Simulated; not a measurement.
# Single-point calculation, with input and output: CH5B2F (charge −1)

System: CH5B2F, charge −1, multiplicity 2.
Method: UKS B2GP-PLYP/def2-mTZVPP.

The geometry comes from this level: PBE0-D4/def2-TZVP. Figures and captions count atoms from 1; the log counts them from 0 in places.

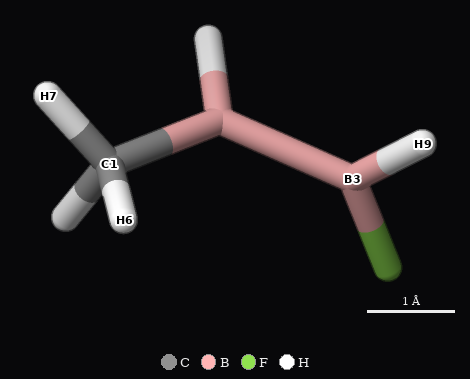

Figure 1. The input geometry (stick view, seen at a tilt; atoms are numbered from 1 in the order of the input). Bond lengths as drawn: B–B 1.68 Å, B–C 1.56 Å, B–F 1.33 Å, B–H 1.21 Å and C–H 1.09 to 1.10 Å.

**Input file**
```yaml
crystal:
  periodic: [false, false, false]
  atoms:
    - {symbol: C, position_ang: [-0.157945, 1.261612, -0.141352]}
    - {symbol: B, position_ang: [0.497758, -0.143287, -0.286028]}
    - {symbol: B, position_ang: [-0.050623, -1.540643, 0.474555]}
    - {symbol: F, position_ang: [-0.983734, -2.325015, -0.059725]}
    - {symbol: H, position_ang: [-0.772921, 1.346511, -1.054653]}
    - {symbol: H, position_ang: [-0.836096, 1.398264, 0.702336]}
    - {symbol: H, position_ang: [0.548024, 2.093740, -0.193047]}
    - {symbol: H, position_ang: [1.463239, -0.229324, -1.002057]}
    - {symbol: H, position_ang: [0.380897, -1.908260, 1.543069]}
basis:
  gaussian: {orbitals: def2-mTZVPP}
total_charge: -1
magnetization: {spin_polarized: true, initial_magnetization: 1}
hamiltonian: {xc: {name: B2GP-PLYP}}
accuracy: high
output: {forces: true}
```

Run on 2 threads of Arm Neoverse V2, 23 GiB of memory available, shared host.

Command:
```bash
dft run in.yaml --threads 2 --pin off --events-out ev --progress --plain --max-ram 4352MiB
```

**Output**
```
Functional definition: B2GP-PLYP
  name "B2GP-PLYP"
  cite "Karton, Tarnopolsky, Lamère, Schatz & Martin, J. Phys. Chem. A 112, 12868 (2008) doi:10.1021/jp801805p"
  cite "Becke, Phys. Rev. A 38, 3098 (1988) doi:10.1103/PhysRevA.38.3098"
  cite "Lee, Yang & Parr, Phys. Rev. B 37, 785 (1988) doi:10.1103/PhysRevB.37.785"
  parameter a = 0.65
  parameter c = 0.36
  exchange = (1 - a)*b88_x + a*exact_x
  correlation = (1 - c)*lyp_c + c*(mp2_os + mp2_ss)
2324 factors; integrals over basis functions are off by at most 4.4e-9 eV
mean field evaluation 1: about -5175.1673 eV, gradient 2.0e1 eV
mean field evaluation 2: about -5175.2094 eV, gradient 2.0e1 eV
mean field evaluation 4: about -5177.5378 eV, gradient 2.2e0 eV
mean field evaluation 8: about -5177.5653 eV, gradient 1.0e-1 eV
mean field evaluation 16: about -5177.5654 eV, gradient 8.3e-4 eV
mean field evaluation 32: about -5177.5654 eV, gradient 1.9e-7 eV
mean field -5177.56539652 eV, -190.2720188422 hartree, gradient 6.6e-8 eV, S^2 0.754950; 2 other end points of the search recorded, 0 dependent functions left out
4 core orbitals not correlated: weight in the atoms' cores, before any rotation towards them, 1.000 or more for the frozen orbitals, at most 0.000 for the correlated occupied ones
reference -5177.56541672 eV, -190.2720195846 hartree; 12, 11 occupied and 90, 91 virtual orbitals, 2324 factors
second order -17.13609780 eV of doubles, -0.00000000 eV of singles
the calculation of the forces begins
Total energy: -5183.73441193 eV, -190.4987259771 hartree
Atom 0 at    -0.157945     1.261612    -0.141352 Å, force    -0.786333     0.870226    -0.906006 eV/Å
Atom 1 at     0.497758    -0.143287    -0.286028 Å, force     0.722678    -1.561951     0.521083 eV/Å
Atom 2 at    -0.050623    -1.540643     0.474555 Å, force     1.308651     1.898599    -0.172656 eV/Å
Atom 3 at    -0.983734    -2.325015    -0.059725 Å, force    -0.999357    -1.263476    -0.120535 eV/Å
Atom 4 at    -0.772921     1.346511    -1.054653 Å, force    -0.140528     0.473475     0.303952 eV/Å
Atom 5 at    -0.836096     1.398264     0.702336 Å, force     0.065036     0.088801     0.105632 eV/Å
Atom 6 at     0.548024     2.093740    -0.193047 Å, force    -0.031291     0.089458     0.228743 eV/Å
Atom 7 at     1.463239    -0.229324    -1.002057 Å, force     0.162416    -0.026248    -0.175175 eV/Å
Atom 8 at     0.380897    -1.908260     1.543069 Å, force    -0.301273    -0.568883     0.214962 eV/Å
Dipole moment:    -0.508124    -0.085472     0.162800 e Å
```

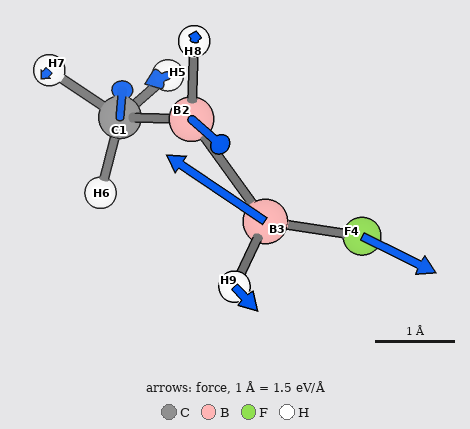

Figure 2. Forces on the atoms as blue arrows (ball-and-stick view, seen at a tilt; atoms are numbered from 1 in the order of the input); the smallest are left out. The largest act on B3 (2.31 eV/Å); B2 (1.80 eV/Å); F4 (1.62 eV/Å); C1 (1.48 eV/Å). The geometry is not a stationary point of this energy.

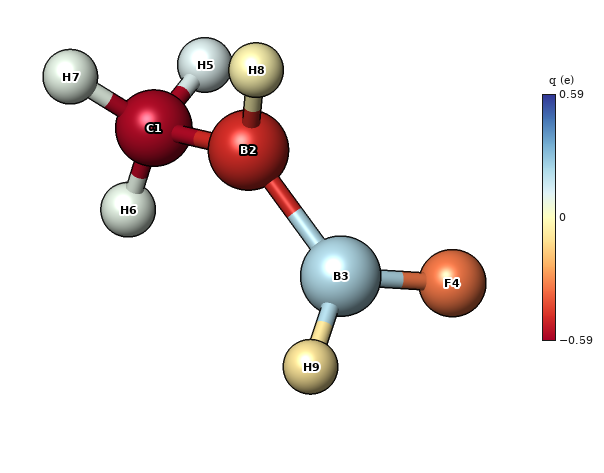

Figure 3. Mulliken charges, as the colour of each atom (ball-and-stick view, seen at a tilt; atoms are numbered from 1 in the order of the input). By element: C −0.56, B −0.48 to +0.21, F −0.33 and H −0.09 to +0.11 e.

**Summary**

```tsv
quantity	value
outcome	converged
total energy	−5183.7344 eV
mean-field energy	−5177.5654 eV
⟨S²⟩	0.755
SCF solution under orbital rotations	stable
largest force (length of the vector)	2.312 eV/Å
wall time	24 s (CPU time 47 s)
peak memory	0.86 GiB
```
